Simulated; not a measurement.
Single-point calculation of Al$_{15}$SiP$_{16}$ (charge −1)

Al$_{15}$SiP$_{16}$ (defect cell, 32 atoms in the cell, total charge −1), computed with DFT, PBE, plane waves, PAW, no spin polarisation.

The structure derives from a Materials Project entry.

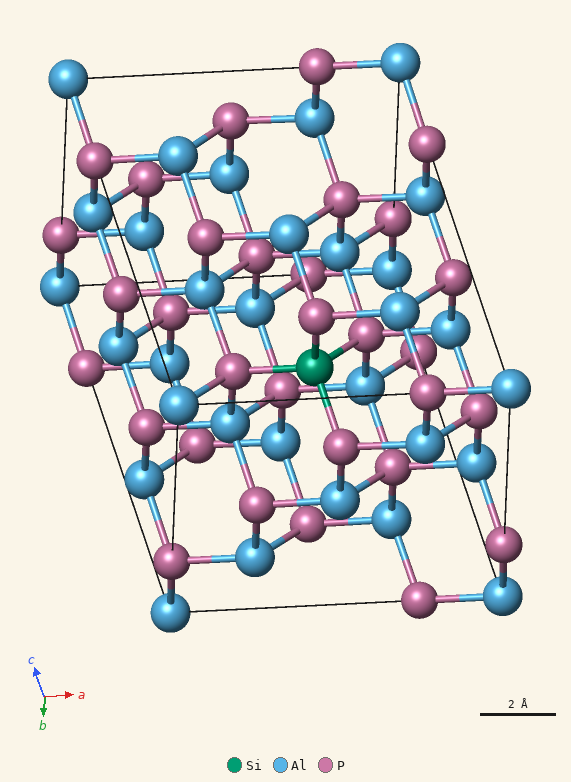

*The input geometry (ball-and-stick view of the cell of the calculation, seen at an oblique angle).*

### Input file
```yaml
crystal:
  lattice:
    - [-5.5073398843, 5.5073398843, -5.5073398843]
    - [5.5073398843, -5.5073398843, -5.5073398843]
    - [-5.5073398843, -5.5073398843, 5.5073398843]
  atoms:
    - { symbol: Si, position: [0.5, 0.25, 0.25] }
    - { symbol: Al, position: [0.25216203, 0.25, 0.5004371756] }
    - { symbol: Al, position: [0.0, 0.25, 0.75] }
    - { symbol: Al, position: [0.7504371756, 0.00216203, 0.25] }
    - { symbol: Al, position: [0.7504371756, 0.25, 0.00216203] }
    - { symbol: Al, position: [0.5, 0.00216203, 0.5004371756] }
    - { symbol: Al, position: [0.2495628244, -0.0004371756, 0.7517248544] }
    - { symbol: Al, position: [0.0, 0.75, 0.25] }
    - { symbol: Al, position: [1.0017248544, 0.9995628244, 0.9995628244] }
    - { symbol: Al, position: [0.74783797, 0.7482751456, 0.49783797] }
    - { symbol: Al, position: [0.5, 0.75, 0.75] }
    - { symbol: Al, position: [0.25216203, 0.5004371756, 0.25] }
    - { symbol: Al, position: [0.2495628244, 0.7517248544, -0.0004371756] }
    - { symbol: Al, position: [-0.0017248544, 0.49783797, 0.49783797] }
    - { symbol: Al, position: [0.74783797, 0.49783797, 0.7482751456] }
    - { symbol: Al, position: [0.5, 0.5004371756, 0.00216203] }
    - { symbol: P, position: [0.5, 0.0055954705, 0.25] }
    - { symbol: P, position: [0.2505645902, 0.0005645902, 0.5020784164] }
    - { symbol: P, position: [-0.0015138263, -0.0020784164, 0.7484861737] }
    - { symbol: P, position: [0.7494354098, 0.7515138263, 0.25] }
    - { symbol: P, position: [0.7520784164, 0.0005645902, 0.0005645902] }
    - { symbol: P, position: [0.5, 0.7515138263, 0.4994354098] }
    - { symbol: P, position: [0.2479215836, 0.7484861737, 0.7484861737] }
    - { symbol: P, position: [0.0015138263, 0.4994354098, 0.25] }
    - { symbol: P, position: [-0.0015138263, 0.7484861737, -0.0020784164] }
    - { symbol: P, position: [0.7444045295, 0.4944045295, 0.4944045295] }
    - { symbol: P, position: [0.5, 0.4994354098, 0.7515138263] }
    - { symbol: P, position: [0.2555954705, 0.25, 0.25] }
    - { symbol: P, position: [0.2505645902, 0.5020784164, 0.0005645902] }
    - { symbol: P, position: [0.0015138263, 0.25, 0.4994354098] }
    - { symbol: P, position: [0.7494354098, 0.25, 0.7515138263] }
    - { symbol: P, position: [0.5, 0.25, 0.0055954705] }
  host:
    lattice:
      - [0.0, 2.7536699422, 2.7536699422]
      - [2.7536699422, 0.0, 2.7536699422]
      - [2.7536699422, 2.7536699422, 0.0]
    atoms:
      - { symbol: Al, position: [0.0, 0.0, 0.0] }
      - { symbol: P, position: [0.75, 0.75, 0.75] }
total_charge: -1
basis:
  xc_grid: 2
kpoints:
  mp_grid: { grid: [2, 2, 2], shift: [0.0, 0.0, 0.0] }
hamiltonian:
  xc: pbe
scf:
  occupations: { method: gaussian, width: 0.01 }
output:
  forces: true
  eigenvalues: true
accuracy: medium
```

Machine: 4 threads of Arm Neoverse V1, 24 GiB of memory available, shared host.

Command:
```bash
dft run input.yaml --threads 4 --pin off --max-ram 8192MiB --backend cpu --events-out ev --progress --plain --runs-dir out
```

### The program's output
```
Engine: dft, aarch64-unknown-linux-gnu
Pseudopotentials: kind: paw
Pseudopotential: Si, paw, valence charge 4, recommended cutoff 420 eV (normal), Si.paw
Pseudopotential: Al, paw, valence charge 3, recommended cutoff 420 eV (normal), Al.paw
Pseudopotential: P, paw, valence charge 5, recommended cutoff 420 eV (normal), P.paw
Functional definition: PBE
  parameter kappa = 0.804
  parameter beta = 0.06672455060314922
  exchange = pbe_x(kappa = kappa, mu = beta*pi^2/3)
  correlation = pbe_c(beta = beta)
Crystal: 32 atoms, lattice volume = 668.168 Å³
Basis set: ecut = 420 eV, 13067 PW (Γ), exchange–correlation on 128×128×128 points (8 copies of the dense FFT grid, shifted against one another)
Bands: 97, of which v1, the nominal top of the filled ones, is band 65 counted from 1 (64 counted from 0)
Symmetry: 24 space group operations
Space group: I-43m (ITA 217), of the structure as read, at distance tolerance 8.7e-5 Å
k-points: 3 of 8
Non-local potential: Si, projectors of the file, l = 0: 2, l = 1: 2, l = 2: 2
Non-local potential: Al, projectors of the file, l = 0: 2, l = 1: 2, l = 2: 1
Non-local potential: P, projectors of the file, l = 0: 2, l = 1: 2, l = 2: 2
PAW form: soft (Blöchl's): semilocal exchange-correlation on the pseudo side does not see the compensation charge
PAW one-centre angular grid: Si, 110 points (default); XC on 64 Gauss nodes
PAW one-centre angular grid: Al, 110 points (default); XC on 64 Gauss nodes
PAW one-centre angular grid: P, 110 points (default); XC on 64 Gauss nodes
Initial density: superposition of atomic densities (neutral atoms scaled as one to the charged cell's electrons: chi_scale 0, normalization atom), corrected by the library's trained network
Initial wavefunctions: pseudopotential atomic-orbital guess
Functional: x = pbe(κ = 0.804, μ = 0.2195149727645171), c = pbe(β = 0.06672455060314922)
SCF iter   1: F=—  HF=-20800.960657 eV  |F-HF|=—  |Δ(HF+E_count)|=         —  Δρ=5.14e-3  dr2=4.00e-1  ethr=1.77e-3  ⟨swp⟩=9.3  Hψ=1667  notcnv=0  defer=25
preconditioner: auto → Resta (q_TF=auto, 2.077 Å⁻¹)  ε∞=4.9  [insulator: Δε(μ)=0.296 eV  Ē_g=8.298 eV  σ=0.010 eV  W_gap=0.50  n_scr=86 (ndim 8)  ℏωp=16.4 eV  f_vac=0.000  D(μ)=84.63/eV (n_scr^D=1252)  ε∞_Penn≈4.9]
SCF iter   2: F=—  HF=-20800.866381 eV  |F-HF|=—  |Δ(HF+E_count)|=   9.43e-2  Δρ=2.38e-3  dr2=8.15e-2  ethr=3.08e-4  ⟨swp⟩=3.0  Hψ=496  notcnv=0  defer=70
SCF iter   3: F=—  HF=-20800.852022 eV  |F-HF|=—  |Δ(HF+E_count)|=   1.44e-2  Δρ=6.72e-4  dr2=5.44e-3  ethr=6.27e-5  ⟨swp⟩=4.0  Hψ=480  notcnv=0  defer=11
automatic band count: iteration 3 solves 77 bands in place of 97: the levels show a gap, and the empty bands left out lie too high to hold charge; the band table lists the bands solved (type scf.n_extra_bands for more)
SCF iter   4: F=—  HF=-20800.853574 eV  |F-HF|=—  |Δ(HF+E_count)|=   1.55e-3  Δρ=1.41e-4  dr2=2.39e-4  ethr=4.19e-6  ⟨swp⟩=4.0  Hψ=462  notcnv=0  defer=11
SCF iter   5: F=—  HF=-20800.853749 eV  |F-HF|=—  |Δ(HF+E_count)|=   1.75e-4  Δρ=4.75e-5  dr2=2.32e-5  ethr=1.84e-7  ⟨swp⟩=2.0  Hψ=418  notcnv=0  defer=11
SCF iter   6: F=—  HF=-20800.854097 eV  |F-HF|=—  |Δ(HF+E_count)|=   3.48e-4  Δρ=7.23e-6  dr2=8.20e-7  ethr=1.78e-8  ⟨swp⟩=3.0  Hψ=429  notcnv=0  defer=11
SCF iter   7: F=-20800.854098 eV  HF=-20800.854098 eV  |F-HF|=2.72e-8  |Δ(HF+E_count)|=   3.74e-7  Δρ=2.00e-6  dr2=4.32e-8  ethr=7.69e-11  ⟨swp⟩=17.0  Hψ=1237  notcnv=0
SCF 1 converged in 7 iterations: F = -20800.854098 eV  dr2 = 4.32e-8
  greatest PAW one-centre occupation: 0.782 electrons in one spin orbital (limit 2), on the P atom at site 16 (counted from 0), in its partial waves of l = 0
```

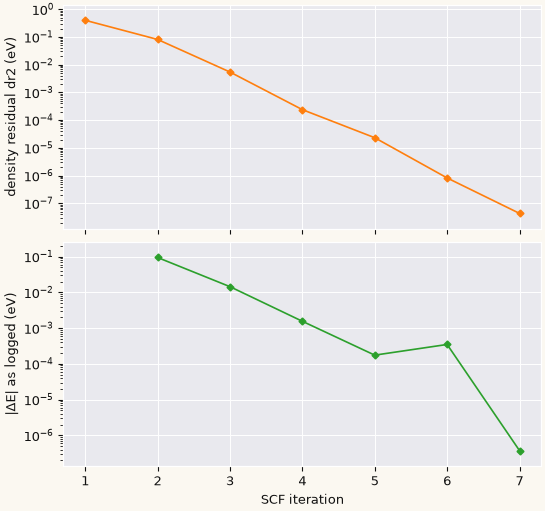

*Convergence of the self-consistent field: density residual dr2 and size of the energy change against the SCF iteration.*

The residual falls at every step.

```
SCF converged after 7 iterations
Free energy (F): -20800.854098 eV
Harris-Foulkes:  -20800.854098 eV  (|F-HF|=2.72e-8)
Internal energy: -20800.849866 eV  (E = F + TS)
E sigma→0 (E₀):  -20800.851982 eV
Entropy (-TS):   -0.004231 eV (-0.132 meV/atom)
Fermi energy:    6.970836 eV
--- Per-component energies (eV) ---
  E_band       = 55.102128
  E_kinetic    = 1514.712503
  E_local      = -1366.839486  (includes V_loc(G=0)·N_el)
  E_nonlocal   = 726.606285
  E_hartree    = 410.926277
  E_xc         = -1642.311841
  E_vxc        = -1461.855606  (∫ρ·V_xc dr)
  E_paw        = -16634.486138  (= ΣΔE_a)
  E_vpaw       = -179.373467  (= ΣTr[D̂ρ^β])
  E_aug_tail   = 0.000024  (compensation charges beyond the density's cutoff)
  E_ewald      = -3809.457490
  E_smearing   = -0.004231  (= −TS)
  E_closure    = -0.000000  (closes the sum)
  E_deformation_potential = -11.803788  (in the stress; not in F)
  Σ components = -20800.854098   (vs F -20800.854098, Δ=0.00e0)
--- Forces (eV/Å), atoms counted from 1 ---
  atom   1  Si    -0.00000000    -0.00000000    -0.00000000
  atom   2  Al     0.00072730    -0.00308575     0.00308575
  atom   3  Al     0.00000000    -0.00000000    -0.00000000
  atom   4  Al    -0.00308575     0.00308575     0.00072730
  atom   5  Al     0.00072730     0.00308575    -0.00308575
  atom   6  Al    -0.00308575     0.00072730     0.00308575
  atom   7  Al     0.00308575     0.00308575    -0.00072730
  atom   8  Al    -0.00000000     0.00000000     0.00000000
  atom   9  Al     0.00308575    -0.00072730     0.00308575
  atom  10  Al    -0.00072730    -0.00308575    -0.00308575
  atom  11  Al     0.00000000    -0.00000000     0.00000000
  atom  12  Al     0.00308575    -0.00308575     0.00072730
  atom  13  Al    -0.00072730     0.00308575     0.00308575
  atom  14  Al    -0.00308575    -0.00072730    -0.00308575
  atom  15  Al    -0.00308575    -0.00308575    -0.00072730
  atom  16  Al     0.00308575     0.00072730    -0.00308575
  atom  17  P     -0.00535717     0.00535717     0.00535717
  atom  18  P      0.00014281     0.00014281     0.00060058
  atom  19  P      0.00060058    -0.00014281    -0.00014281
  atom  20  P     -0.00014281     0.00014281    -0.00060058
  atom  21  P      0.00014281     0.00060058     0.00014281
  atom  22  P     -0.00014281    -0.00060058     0.00014281
  atom  23  P     -0.00014281     0.00060058    -0.00014281
  atom  24  P      0.00014281    -0.00014281    -0.00060058
  atom  25  P     -0.00014281    -0.00014281     0.00060058
  atom  26  P     -0.00535717    -0.00535717    -0.00535717
  atom  27  P      0.00014281    -0.00060058    -0.00014281
  atom  28  P      0.00535717    -0.00535717     0.00535717
  atom  29  P      0.00060058     0.00014281     0.00014281
  atom  30  P     -0.00060058    -0.00014281     0.00014281
  atom  31  P     -0.00060058     0.00014281    -0.00014281
  atom  32  P      0.00535717     0.00535717    -0.00535717
  max |Σ_I F_I| component: 4.86e-17 eV/Å
--- Band table (eV) ---
  k-point 0: bands = ["-6.7611", "-5.7110", "-5.2211", "-5.2211", "-5.2211", "-5.0442", "-5.0442", "-5.0442", "-5.0405", "-5.0405", "-5.0405", "-5.0108", "-5.0108", "-4.3496", "-4.3496", "-4.3496", "-1.4710", "-0.4262", "-0.4262", "-0.0151", "0.3564", "0.3564", "0.3564", "0.4701", "0.4701", "0.4701", "0.5433", "0.5433", "0.5433", "0.5464", "0.5464", "1.7174", "1.7174", "1.7174", "1.9283", "2.0283", "2.0283", "2.0442", "2.0442", "2.0442", "2.0676", "2.0676", "2.0676", "2.6383", "2.6383", "2.6383", "2.7369", "2.7369", "2.7369", "3.7447", "3.7447", "3.7447", "3.9136", "3.9136", "3.9543", "3.9543", "3.9543", "4.0048", "4.0048", "4.0048", "4.0188", "4.7553", "4.7553", "4.7553", "6.3318", "6.3318", "6.3318", "6.8000", "7.2300", "7.2300", "7.6947", "8.1185", "8.2720", "8.2720", "8.2720", "8.4820", "8.4820"]
  k-point 1: bands = ["-6.5137", "-6.1237", "-5.6451", "-5.4457", "-5.4180", "-5.3542", "-4.8746", "-4.8642", "-4.8571", "-4.7342", "-4.7116", "-4.6759", "-4.6385", "-4.6227", "-4.3999", "-4.3419", "-1.5442", "-0.3841", "-0.2558", "-0.2553", "-0.1956", "-0.1260", "-0.0213", "0.2147", "0.2558", "0.2600", "0.4470", "0.5123", "0.5589", "0.5914", "1.3345", "1.4105", "1.9161", "2.0372", "2.2052", "2.2301", "2.2441", "2.2927", "2.3071", "2.3954", "2.5147", "2.5286", "2.7443", "2.7459", "2.8387", "2.8622", "2.9557", "3.1272", "3.2414", "3.2509", "3.3295", "3.3580", "3.4950", "3.5268", "3.5554", "3.5743", "3.6042", "3.7474", "3.7715", "3.7874", "3.8092", "3.8205", "4.5439", "4.6585", "6.9708", "7.2565", "7.5096", "7.6006", "7.6752", "7.7503", "7.7765", "8.1699", "8.2144", "8.2364", "8.2956", "8.5790", "8.5947"]
  k-point 2: bands = ["-6.3815", "-5.7436", "-5.7436", "-5.7436", "-5.6697", "-5.6697", "-5.0330", "-5.0005", "-5.0005", "-5.0005", "-4.3773", "-4.3773", "-4.3773", "-4.2404", "-4.2404", "-4.2404", "-1.7462", "-0.6723", "-0.6723", "-0.6723", "-0.4129", "-0.0506", "-0.0506", "-0.0506", "-0.0094", "-0.0094", "1.4473", "1.4473", "1.4473", "1.6116", "1.6655", "1.6655", "1.7504", "1.8607", "1.8607", "1.8607", "1.9299", "1.9299", "1.9638", "1.9638", "1.9638", "2.0929", "2.0929", "2.0929", "3.2450", "3.2450", "3.2450", "3.4951", "3.4951", "3.4951", "3.5454", "3.5454", "3.5454", "3.5697", "3.5697", "3.5697", "3.9741", "3.9741", "3.9741", "4.0367", "4.0367", "4.0367", "4.0373", "4.0373", "6.7371", "7.3604", "7.3604", "7.3604", "7.5708", "7.5708", "7.5708", "7.5842", "7.6697", "7.6697", "8.6301", "8.7361", "8.7361"]
```

### Key numbers

```tsv
quantity	value
outcome	converged
electrons treated	130
free energy	−20800.8541 eV
Fermi energy	6.971 eV
gap on the k-point mesh	none (metallic)
largest force (length of the vector)	0.009 eV/Å
wall time	3.4 s (CPU time 13 s)
peak memory	1.3 GiB
```

Settings chosen away from the usual ones: accuracy set to medium; basis.ecutwfc removed.
